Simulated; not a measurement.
# BaTiO₃ splits light in two

BaTiO₃ (space group P4mm, No. 99); a = 4.000 Å and c = 4.018 Å. The response was computed with PBEsol and spin–orbit coupling, from independent transitions between the bands, on a mesh of 8 × 8 × 8 k-points with the bands interpolated in between.

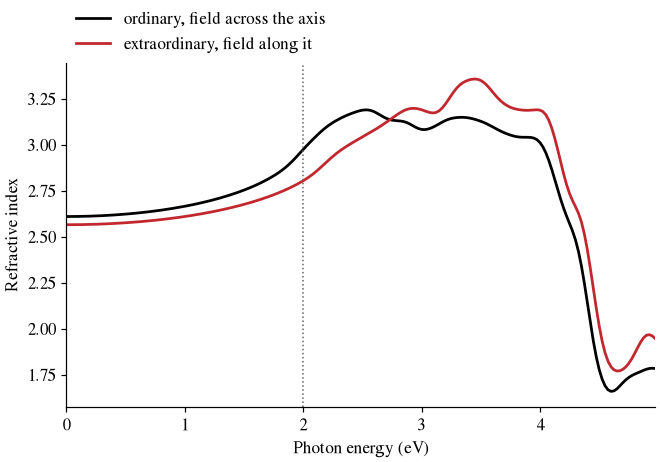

```
photon energy (eV)  ordinary  extraordinary  difference
                 0     2.609          2.564      −0.045
                 1     2.665          2.609      −0.056
```

In this calculation the crystal is optically negative below the gap: light polarised along the optic axis sees the lower index, and the difference far below the gap is −0.045. At 1.9 eV, just below the smallest vertical gap of 2.00 eV, it is −0.136. The dotted line marks that gap. The run leaves out local fields, which act differently on the two directions, so the difference may come out otherwise with them.

Excitons, which would raise the index near the gap, are left out. The smallest gap of all, 1.79 eV, is indirect; the weak absorption that sets in there needs phonons and is missing here. PBEsol as a rule gives too small a gap, and with it too large a refractive index.

Run time: 4.4 min on 4 threads of Arm Neoverse V1, shared host (SCF, optical response and bands, PBEsol, spin-orbit, BaTiO3, 5 atoms, k-mesh 6×6×6, cutoff 420 eV, dense mesh 8×8×8).
